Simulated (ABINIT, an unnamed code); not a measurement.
# CsCl (Pm-3m): modes at Γ and the response to a field

Which modes does CsCl (Pm-3m) have at the zone centre?

Method: DFT LDA, scalar-relativistic, plane waves, PseudoDojo norm-conserving pseudopotentials, in ABINIT 10.8.3.

## (1) Set-up

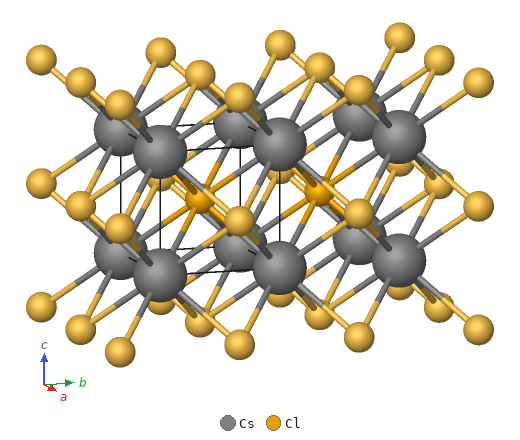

Start, viewed slightly off an axis; caesium grey, chlorine orange. 1×2×1 cells are drawn. Some periodic images of atoms are drawn too.

## (2) Relaxation

The harmonic expansion needs vanishing forces, and a free crystal bears no stress, so cell and atoms are brought to rest. Stress is more sensitive to the basis than forces are: the last 3 Ha under the cutoff are smoothed with ecutsm, and the cutoff is raised above that of the later runs.

The starting cell comes from a relaxation made beforehand in the unnamed code (LDA, PseudoDojo NC).

File relax.abi:

```
# relaxation
ionmov 2
optcell 2
dilatmx 1.08
ntime 40
tolmxf 1.0d-05
tolvrs 1.0d-14
prtwf 0
prtden 0
chksymtnons 0

# basis, mesh and filling
ecut 31.0
ecutsm 3.0
ngkpt 6 6 6
nshiftk 1
shiftk 0.0 0.0 0.0
istwfk *1
occopt 1
nband 8
nstep 100
diemac 9.0
prtebands 0
prtgsr 0
useylm 1

# cell and atoms
acell 3*1.0 Angstrom
rprim 
    3.967983047 0.0 0.0
    0.0 3.967983047 0.0
    0.0 0.0 3.967983047
ntypat 2
znucl 55 17
natom 2
typat 1 2
xred 
    0.0 0.0 0.0
    0.5 0.5 0.5
pp_dirpath "./pseudo"
pseudos "Cs.upf, Cl.upf"
```

Started as:

```sh
$ OMP_NUM_THREADS=1 mpirun -n 2 abinit relax.abi > relax.log
```

Numbers of over 12 decimals in the logs are rounded to 6 here.

relax.abo, the main output file:

```text
[banners, grids, parts of the stress and lines that vanish by symmetry left out]
- input  file    -> relax.abi
- output file    -> relax.abo
- root for input  files -> relaxi
[...]
Symmetries : space group Pm -3 m (#221); Bravais cP (primitive cubic)
[...]
mpw =        4416          nfft =       91125          nkpt =          20
[...]
== DATASET  1 ==================================================================
[...]
cutoff_energies: {ecut:  31.0, pawecutdg:  -1.0, }
[...]
ETOT  1  -39.964337596764    -3.996E+01 2.005E-02 1.710E+02
 ETOT  2  -39.984702657949    -2.037E-02 1.546E-05 1.208E+01
 ETOT  3  -39.986782985315    -2.080E-03 2.278E-05 1.635E+00
 ETOT  4  -39.986921698100    -1.387E-04 2.243E-06 2.799E-03
 ETOT  5  -39.986921875012    -1.769E-07 3.031E-08 6.036E-05
[...]
ETOT 12  -39.986921881366    -1.634E-13 3.144E-16 5.669E-14
 ETOT 13  -39.986921881366     1.279E-13 2.722E-17 3.841E-16
 At SCF step   13       vres2   =  3.84E-16 < tolvrs=  1.00E-14 =>converged.
[...]
sigma(1 1)= -1.03668357E-08  sigma(3 2)=  0.00000000E+00
  sigma(2 2)= -1.03668357E-08  sigma(3 1)=  0.00000000E+00
  sigma(3 3)= -1.03668357E-08  sigma(2 1)=  0.00000000E+00
[...]
convergence: {deltae:  1.279E-13, res2:  3.841E-16, residm:  2.722E-17, diffor: null, }
etotal    :  -3.99869219E+01
[...]
At Broyd/MD step   1, gradients are converged :
[...]
sigma(1 1)= -1.03668357E-08  sigma(3 2)=  0.00000000E+00
  sigma(2 2)= -1.03668357E-08  sigma(3 1)=  0.00000000E+00
  sigma(3 3)= -1.03668357E-08  sigma(2 1)=  0.00000000E+00
[...]
- sigma(1 1)= -3.05002835E-04  sigma(3 2)=  0.00000000E+00
- sigma(2 2)= -3.05002835E-04  sigma(3 1)=  0.00000000E+00
- sigma(3 3)= -3.05002835E-04  sigma(2 1)=  0.00000000E+00
[...]
fcart     -0.0000000000E+00 -0.0000000000E+00 -0.0000000000E+00
           strten     -1.0366835653E-08 -1.0366835655E-08 -1.0366835655E-08
================================================================================

[key lines of the parts left out:]
pressure_GPa:   3.0500E-04
Total energy (etotal) [Ha]= -3.99869218813656E+01
```

Elapsed: 29 s, on 2 MPI ranks of Arm Neoverse N1, shared host; 57 s of CPU time.

Little changed from the start: no atom moved by 0.005 Å and no cell edge by 0.1 %.

This step gave:

| Quantity | Value |
| --- | --- |
| volume per atom | 31.24 Å³ |
| pressure | 3.05e-4 GPa |

## (3) Ground state

The response is built on these wavefunctions, so the potential is converged far more tightly than an energy would need. The mesh is shifted off Γ, since shifted meshes converge sums over the zone faster.

File gs.abi:

```
# ground state
tolvrs 1.0d-16
prtden 1
prtwf 1

# basis, mesh and filling
ecut 24.0
ngkpt 6 6 6
nshiftk 1
shiftk 0.5 0.5 0.5
istwfk *1
occopt 1
nband 8
nstep 100
diemac 9.0
prtebands 0
prtgsr 0
useylm 1

# cell and atoms
acell 3*1.0 Angstrom
rprim 
    3.96798305 0.0 0.0
    0.0 3.96798305 0.0
    0.0 0.0 3.96798305
ntypat 2
znucl 55 17
natom 2
typat 1 2
xred 
    0.0 0.0 0.0
    0.5 0.5 0.5
pp_dirpath "./pseudo"
pseudos "Cs.upf, Cl.upf"
```

Started as:

```sh
$ OMP_NUM_THREADS=1 mpirun -n 2 abinit gs.abi > gs.log
```

gs.abo, the main output file:

```text
[banners, grids, parts of the stress and lines that vanish by symmetry left out]
- input  file    -> gs.abi
- output file    -> gs.abo
- root for input  files -> gsi
[...]
Symmetries : space group Pm -3 m (#221); Bravais cP (primitive cubic)
[...]
mpw =        2397          nfft =       46656          nkpt =          10
[...]
== DATASET  1 ==================================================================
[...]
cutoff_energies: {ecut:  24.0, pawecutdg:  -1.0, }
[...]
ETOT  1  -39.959869475248    -3.996E+01 3.491E-02 7.977E+01
 ETOT  2  -39.985375486172    -2.551E-02 1.267E-05 3.518E+00
 ETOT  3  -39.986561043790    -1.186E-03 1.218E-05 8.860E-01
 ETOT  4  -39.986712296169    -1.513E-04 2.215E-06 2.745E-03
 ETOT  5  -39.986713244580    -9.484E-07 3.969E-08 4.008E-05
[...]
ETOT 12  -39.986713252259     7.603E-13 2.263E-17 2.136E-14
 ETOT 13  -39.986713252259    -6.324E-13 1.003E-18 1.604E-17
 At SCF step   13       vres2   =  1.60E-17 < tolvrs=  1.00E-16 =>converged.
[...]
sigma(1 1)=  3.69543014E-06  sigma(3 2)=  0.00000000E+00
  sigma(2 2)=  3.69543014E-06  sigma(3 1)=  0.00000000E+00
  sigma(3 3)=  3.69543014E-06  sigma(2 1)=  0.00000000E+00
[...]
convergence: {deltae: -6.324E-13, res2:  1.604E-17, residm:  1.003E-18, diffor: null, }
etotal    :  -3.99867133E+01
[...]
sigma(1 1)=  3.69543014E-06  sigma(3 2)=  0.00000000E+00
  sigma(2 2)=  3.69543014E-06  sigma(3 1)=  0.00000000E+00
  sigma(3 3)=  3.69543014E-06  sigma(2 1)=  0.00000000E+00
[...]
- sigma(1 1)=  1.08723308E-01  sigma(3 2)=  0.00000000E+00
- sigma(2 2)=  1.08723308E-01  sigma(3 1)=  0.00000000E+00
- sigma(3 3)=  1.08723308E-01  sigma(2 1)=  0.00000000E+00
[...]
fcart     -0.0000000000E+00 -0.0000000000E+00 -0.0000000000E+00
           strten      3.6954301393E-06  3.6954301393E-06  3.6954301393E-06
================================================================================

[key lines of the parts left out:]
pressure_GPa:  -1.0872E-01
```

It took 9 s on 2 MPI ranks.

Read from the output:

- pressure: -0.1087 GPa

The cell stands at -0.11 GPa: the relaxation ran with a smoothed and higher cutoff and on another k mesh.

## (4) Empty bands

Empty bands on the ground state's density check that the gap assumed so far is there in this cell.

File gap.abi:

```
# empty bands on the ground state's density
iscf -2
getden_filepath "gso_DEN"
tolwfr 1.0d-12
nbdbuf 2
prtwf 0

# basis, mesh and filling
ecut 24.0
ngkpt 6 6 6
nshiftk 1
shiftk 0.0 0.0 0.0
istwfk *1
occopt 1
nband 12
nstep 100
diemac 9.0
prtebands 0
prtgsr 0
useylm 1

# cell and atoms
acell 3*1.0 Angstrom
rprim 
    3.96798305 0.0 0.0
    0.0 3.96798305 0.0
    0.0 0.0 3.96798305
ntypat 2
znucl 55 17
natom 2
typat 1 2
xred 
    0.0 0.0 0.0
    0.5 0.5 0.5
pp_dirpath "./pseudo"
pseudos "Cs.upf, Cl.upf"
```

Started as:

```sh
$ OMP_NUM_THREADS=1 mpirun -n 2 abinit gap.abi > gap.log
```

gap.abo, the main output file:

```text
[banners, grids, parts of the stress and lines that vanish by symmetry left out]
- input  file    -> gap.abi
- output file    -> gap.abo
- root for input  files -> gapi
[...]
Symmetries : space group Pm -3 m (#221); Bravais cP (primitive cubic)
[...]
mpw =        2401          nfft =       46656          nkpt =          20
[...]
== DATASET  1 ==================================================================
[...]
cutoff_energies: {ecut:  24.0, pawecutdg:  -1.0, }
[...]
-outvars: echo values of variables after computation
            acell      1.8897261259E+00  1.8897261259E+00  1.8897261259E+00 Bohr
================================================================================
```

Wall time 13 s (2 MPI ranks).

Read from the output:

```yaml
gap_on_the_k_mesh: 4.994 eV
```

In this cell the gap on the mesh is 5.0 eV, direct, so fixed occupations hold.

## (5) Linear response at Γ

The derivative of the wavefunctions by k comes first, since the response to a field is built on it; then the field and the displacements that symmetry doesn't supply are solved at q = 0.

It reads the wavefunctions written in step 3.

File dfpt_gamma.abi:

```
ndtset 2

# common to the responses
getwfk_filepath "gso_WFK"
kptopt 2
nqpt 1
qpt 0.0 0.0 0.0
asr 0
chneut 0

# d/dk
rfelfd1 2
rfdir1 1 1 1
iscf1 -3
tolwfr1 1.0d-20

# displacements, field
rfphon2 1
rfatpol2 1 2
rfdir2 1 1 1
rfelfd2 3
getddk2 1
tolvrs2 1.0d-10
prtwf2 0

# basis, mesh and filling
ecut 24.0
ngkpt 6 6 6
nshiftk 1
shiftk 0.5 0.5 0.5
istwfk *1
occopt 1
nband 8
nstep 100
diemac 9.0
prtebands 0
prtgsr 0
useylm 1

# cell and atoms
acell 3*1.0 Angstrom
rprim 
    3.96798305 0.0 0.0
    0.0 3.96798305 0.0
    0.0 0.0 3.96798305
ntypat 2
znucl 55 17
natom 2
typat 1 2
xred 
    0.0 0.0 0.0
    0.5 0.5 0.5
pp_dirpath "./pseudo"
pseudos "Cs.upf, Cl.upf"
```

Started as:

```sh
$ OMP_NUM_THREADS=1 mpirun -n 2 abinit dfpt_gamma.abi > dfpt_gamma.log
```

dfpt_gamma.abo, the main output file:

```text
[banners, grids, parts of the stress and lines that vanish by symmetry left out]
- input  file    -> dfpt_gamma.abi
- output file    -> dfpt_gamma.abo
- root for input  files -> dfpt_gammai
[...]
DATASET    1 : space group Pm -3 m (#221); Bravais cP (primitive cubic)
[...]
nfft =       46656          nkpt =         108
[...]
DATASET    2 : space group Pm -3 m (#221); Bravais cP (primitive cubic)
[...]
nfft =       46656          nkpt =         108
[...]
== DATASET  1 ==================================================================
[...]
cutoff_energies: {ecut:  24.0, pawecutdg:  -1.0, }
[...]
- 17.00000   7.00000  180309                  znucl, zion, pspdat
[...]
Perturbation : derivative vs k along direction   1
[...]
-ETOT  1  -11.747851209760     -1.175E+01 3.673E-02 0.000E+00
 ETOT  2  -11.761931062434     -1.408E-02 3.076E-04 0.000E+00
 ETOT  3  -11.762292725948     -3.617E-04 1.415E-05 0.000E+00
 ETOT  4  -11.762305526565     -1.280E-05 4.861E-07 0.000E+00
 ETOT  5  -11.762306010206     -4.836E-07 2.985E-08 0.000E+00
[...]
At SCF step   15   max residual=  1.00E-20 < tolwfr=  1.00E-20 =>converged.
[...]
Perturbation : derivative vs k along direction   2
[...]
-ETOT  1  -11.747896432688     -1.175E+01 3.444E-02 0.000E+00
[...]
At SCF step   15   max residual=  1.00E-20 < tolwfr=  1.00E-20 =>converged.
[...]
Perturbation : derivative vs k along direction   3
[...]
-ETOT  1  -11.747851227840     -1.175E+01 3.673E-02 0.000E+00
[...]
At SCF step   15   max residual=  1.00E-20 < tolwfr=  1.00E-20 =>converged.
[...]
1        1       1.0663672397   -0.0000000000
     1        2       0.0000000000    0.0000000000
     1        3       0.0000000000    0.0000000000
     2        1       0.0000000000    0.0000000000
     2        2       1.0663672397    0.0000000000
     2        3       0.0000000000    0.0000000000
     3        1       0.0000000000    0.0000000000
     3        2       0.0000000000    0.0000000000
     3        3       1.0663672396   -0.0000000000
[...]
== DATASET  2 ==================================================================
[...]
cutoff_energies: {ecut:  24.0, pawecutdg:  -1.0, }
[...]
Perturbation : displacement of atom   1   along direction   1
[...]
-ETOT  1  0.998072     -5.298E+02 2.501E+00 4.122E+01
[...]
At SCF step   11       vres2   =  1.33E-12 < tolvrs=  1.00E-10 =>converged.
[...]
Perturbation : displacement of atom   2   along direction   1
[...]
-ETOT  1   1.320503     -6.867E+02 1.405E+00 6.783E+02
[...]
At SCF step   11       vres2   =  2.99E-12 < tolvrs=  1.00E-10 =>converged.
[...]
Perturbation : homogeneous electric field along direction   1
[...]
-ETOT  1  -44.418934186365     -4.442E+01 2.736E-01 1.024E+04
[...]
ETOT 12  -50.918755247653     -2.302E-12 9.200E-15 1.247E-09
 ETOT 13  -50.918755247654     -4.476E-13 2.238E-15 4.591E-11
 At SCF step   13       vres2   =  4.59E-11 < tolvrs=  1.00E-10 =>converged.
[...]
Dielectric tensor, in cartesian coordinates,
[...]
1    4   1    4         3.1615198701        -0.0000000000
   1    4   2    4        -0.0000000000        -0.0000000000
   1    4   3    4        -0.0000000000        -0.0000000000
   2    4   1    4        -0.0000000000        -0.0000000000
   2    4   2    4         3.1615198701        -0.0000000000
   2    4   3    4        -0.0000000000        -0.0000000000
   3    4   1    4        -0.0000000000        -0.0000000000
   3    4   2    4        -0.0000000000        -0.0000000000
   3    4   3    4         3.1615198701        -0.0000000000
  Effective charges, in cartesian coordinates,
[...]
1    1   1    4         1.3518791705         0.0000000000
   2    1   1    4         0.0000000000         0.0000000000
   3    1   1    4         0.0000000000         0.0000000000
   1    2   1    4        -1.3518290811         0.0000000000
   2    2   1    4         0.0000000000         0.0000000000
[...]
Effective charges, in cartesian coordinates,
[...]
2    4   1    2         0.0000000000         0.0000000000
   3    4   1    2         0.0000000000         0.0000000000
   1    4   2    2         0.0000000000         0.0000000000
   2    4   2    2        -1.3518286781         0.0000000000
   3    4   2    2         0.0000000000         0.0000000000
   1    4   3    2         0.0000000000         0.0000000000
   2    4   3    2         0.0000000000         0.0000000000
   3    4   3    2        -1.3518286781         0.0000000000
  Phonon wavevector (reduced coordinates) :  0.00000  0.00000  0.00000
 Phonon energies in Hartree :
[...]
Phonon frequencies in cm-1    :
-  2.868049E-01  2.868051E-01  2.868056E-01  1.115762E+02  1.115762E+02
-  1.115762E+02
  Phonon at Gamma, with non-analyticity in the
[...]
Phonon energies in Hartree :
[...]
Phonon frequencies in cm-1    :
-  2.868049E-01  2.868051E-01  2.868149E-01  1.115762E+02  1.115762E+02
-  1.694589E+02
  Phonon at Gamma, with non-analyticity in the
[...]
Phonon energies in Hartree :
[...]
Phonon frequencies in cm-1    :
-  2.868049E-01  2.868056E-01  2.868145E-01  1.115762E+02  1.115762E+02
-  1.694589E+02
  Phonon at Gamma, with non-analyticity in the
[...]
Phonon energies in Hartree :
[...]
Phonon frequencies in cm-1    :
-  2.868051E-01  2.868056E-01  2.868143E-01  1.115762E+02  1.115762E+02
-  1.694589E+02
[...]
fcart2     0.0000000000E+00  0.0000000000E+00  0.0000000000E+00
           strten2     0.0000000000E+00  0.0000000000E+00  0.0000000000E+00
================================================================================
```

Wall time 4.8 min (2 MPI ranks); 9.7 min of CPU time.

Numbers from this step:

* miss of the charge sum rule: 5.01e-5 e
* largest acoustic frequency at the zone centre before the sum rule: 0.29 cm⁻¹
* highest optical zone-centre mode (no LO-TO term): 111.6 cm⁻¹
* lowest optical zone-centre mode: 111.6 cm⁻¹
* mean high-frequency dielectric constant: 3.162
* largest Born charge in size (third of the trace): 1.352 e

Born charge (rows field, columns displacement), before the sum rule (e), principal values of the symmetric part by kind of site:

```
atom  atoms with these values    low  middle   high   mean
 Cs1                        1   1.35    1.35   1.35   1.35
 Cl2                        1  -1.35   -1.35  -1.35  -1.35
```

In full for Cs1:

```
1.35 0.00 0.00
0.00 1.35 0.00
0.00 0.00 1.35
```

High-frequency dielectric tensor:

```
3.16 0.00 0.00
0.00 3.16 0.00
0.00 0.00 3.16
```

The acoustic modes at Γ come out as far as 0.3 cm⁻¹ from zero, where they should vanish, a small numerical error; the Born charges miss their sum rule by 5.0e-5 e, which is good.

(Continued in part 2 of 2.)

[Host names and launcher messages were left out of these logs when they were recorded.]

[Logs are printed without paths, hosts, clocks, repeated set-up lines and the standing remarks that a program may print on its own settings, such as how far it seeks lower states.]

[Hosts, paths, dates, database ids (printed as entryN), source tags and the programs' standing remarks are cut or masked in the printed files.]
